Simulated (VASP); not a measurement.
# Structure of AlCr₂

AlCr₂ (space group I4/mmm, No. 139); a = 2.921 Å and c = 8.574 Å. This is the relaxed structure, by PBEsol in VASP.

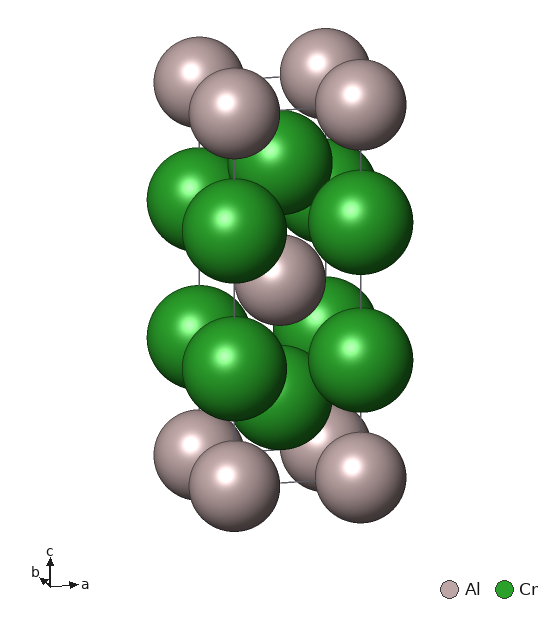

Balls are drawn so that nearest neighbours touch.

Around each Al lie ten Cr, 2.60–2.70 Å away. Each Cr has four Cr neighbours, 2.35 Å away.

The conventional cell holds 2 formula units in 73.2 Å³, which makes a density of 5.94 g/cm³.

Cost of the run (VASP, cell relaxation, PBEsol, spin-polarised, AlCr2, 3 atoms, k-mesh 16×16×16, cutoff 600 eV): 12 min of wall time on 4 MPI ranks of Intel Xeon 6975P-C (Granite Rapids), shared host.
